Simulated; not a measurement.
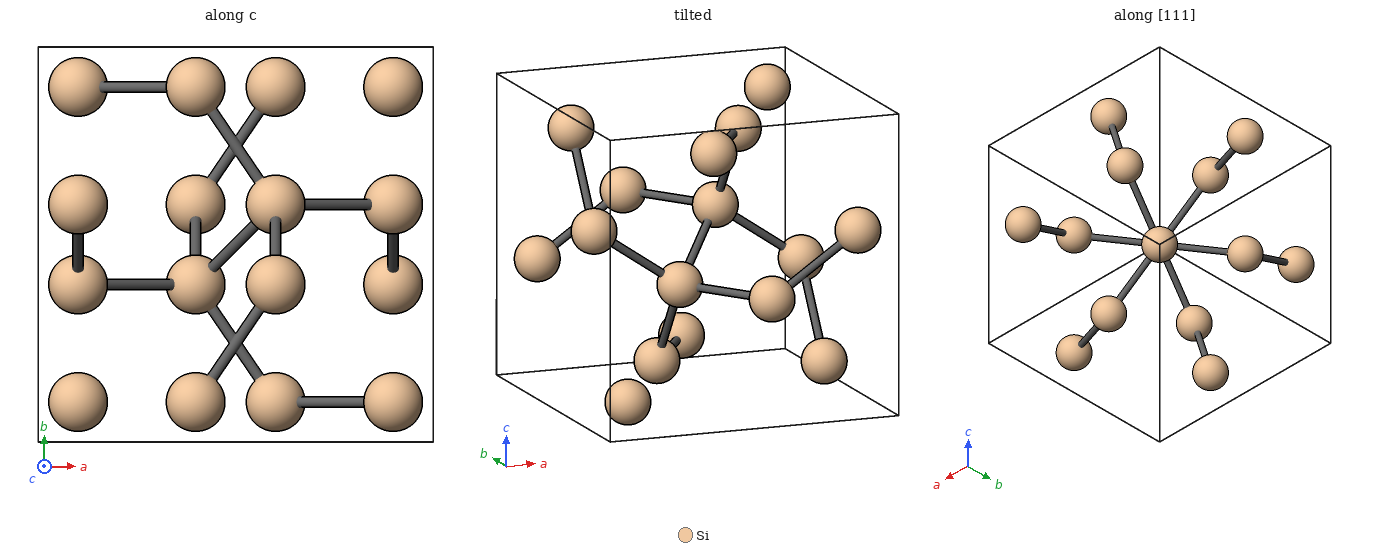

Shown here is a ball-and-stick view of the crystal, taken along the c axis, slightly off an axis and along [111]. Lines trace the edges of the conventional unit cell.

Size of the cell: a = 6.680 Å, b = 6.680 Å, c = 6.680 Å, α = 90.00°, β = 90.00°, γ = 90.00°.

Sticks mark Si–Si up to 2.58 Å (cut-off distances).

**Determine the atoms per cell.**

16 (silicon), counting shared atoms by their share.

**What are the crystal system and the lattice centring?**

Body-centred cubic.

**Determine the space group.**

Ia-3 (No. 206), with Si on 16c.

**To which atoms is each Si bonded?**

Each Si has four Si in a distorted tetrahedral arrangement at about 2.3 to 2.4 Å.

**What kind of network do the bonds form?**

The bonds build a three-dimensional framework.

Provenance: a structure as deposited in the Crystallography Open Database. The cell was then strained or its atoms displaced on purpose. The atoms were relaxed in a fixed cell with the program, DFT, PBE, plane-wave PAW, scalar-relativistic, frozen cores.

Run time: the run behind this (8 atoms in its input) needed 80 s of wall time on one thread of Intel Xeon at 2.5 GHz (Skylake/Cascade Lake), with a peak memory of 0.51 GiB. The host was shared with other jobs. The program was a development build.
